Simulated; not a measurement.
# Magnons of LaMnO₃

LaMnO₃ (space group R3̄c, No. 167), with a = 5.501 Å and c = 13.276 Å. Magnons computed with PBEsol with a Hubbard term (U − J = 4.0 eV on Mn, a chosen value on which the result depends), from exchange couplings between the atomic moments.

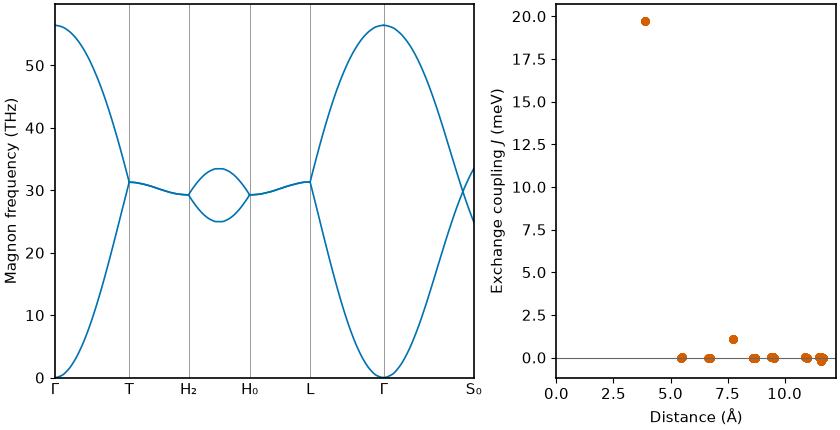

The order computed is ferromagnetic, with moments of 3.44 μB on Mn. Of the magnetic orders that were compared for this material it has the lowest energy; the real crystal may still order differently. Two branches, one for each magnetic atom of the cell, reach up to 56.41 THz, at Γ. From Γ towards T the lowest branch starts as the square of the wavevector, as it should in a ferromagnet; the stiffness in that direction is about 320 meV Å². The right-hand panel shows the strongest couplings. The largest, 19.7 meV between Mn atoms 3.87 Å apart, favours parallel moments. Energies are minus the sum of J e·e′ over all pairs, each counted twice, with unit vectors e. The energy of a magnon is set by couplings divided by the moment that turns. Here that is 4.0 μB an atom, more than the 3.4 μB inside the region counted as the atom: part of the spin density lies outside it. The calculation is adiabatic: no gap from magnetic anisotropy, and no damping, which in a metal can wash out the upper branches.

The run (SCF, exchange couplings and bands, from a saved state, PBEsol+U, spin-polarised, LaMnO3, 10 atoms, k-mesh 8×8×8, cutoff 420 eV) took 21 min on 4 threads of Arm Neoverse V1, shared host. The earlier runs whose files it reads are not counted.
